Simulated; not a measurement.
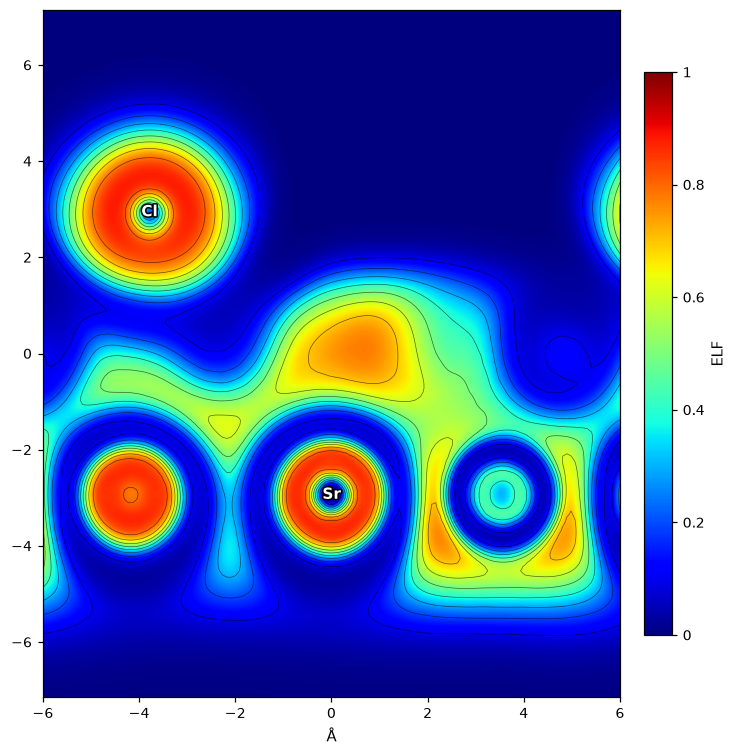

Figure. Sr4Mg2Cl (slab). ELF on the (110) plane of the calculation cell, a cut from vacuum to vacuum.

Not relaxed (largest force 1.6 eV/Å); computed without spin polarisation.

The calculation used DFT PBE+D3(BJ), scalar-relativistic, plane waves, PAW.

```xyz
7
Lattice="5.8527 0.0000 0.0000 -2.9264 7.1261 0.0000 0.0000 0.0000 19.8768" Properties=species:S:1:pos:R:3 pbc="T T T"
Sr    2.9268    2.0416    4.0000
Sr    0.0004    5.0845    4.0000
Mg    0.0004    0.0000    4.0000
Sr    0.0000    2.0691    6.8768
Sr    2.9272    5.0570    6.8768
Mg    2.9268    0.0000    6.7398
Cl   -0.0001    4.4444    9.8768
```

Interpret the plot.

Atoms in the plane: Sr and Cl.
Atoms just off the plane (Sr, 0.5 Å away and Mg, 0.3 Å away) can leave unmarked features too.
The features right at Sr lie inside the PAW spheres, where the map follows smoothed inner orbitals and isn't to be read closely.

Does the calculation give a band gap?

It is gapless in this calculation (a metal or semimetal).

Cost: the PBE+D3(BJ) single point behind this (7 atoms in its input) took 34 s (wall time) on one thread of Intel Xeon Platinum 8488C (Sapphire Rapids), with a peak memory of 0.89 GiB. The host was shared with other jobs. The program was a development build.
